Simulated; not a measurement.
# Electron bands of TiB₂, by element

TiB₂ in the hexagonal space group P6/mmm, a = 3.029 Å and c = 3.228 Å. An RPBE calculation by the program (a plane-wave cutoff of 420 eV and 18 × 18 × 12 k-points). The size of the dots shows how much of each state lies on each element, as shares of the weight projected on atoms.

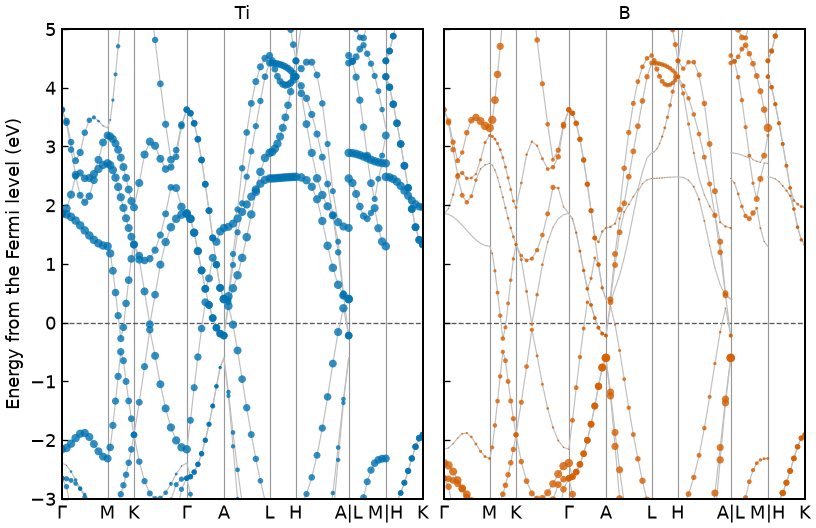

Within 0.3 eV of the Fermi level the states on these lines have 83 % of their weight on Ti and 17 % on B.

The run (SCF, bands and DOS, RPBE, TiB2, 3 atoms, k-mesh 18×18×12, cutoff 420 eV, dense mesh 24×24×20) took 10 s on 2 threads of AMD EPYC 7R43 (Zen 3), shared host.
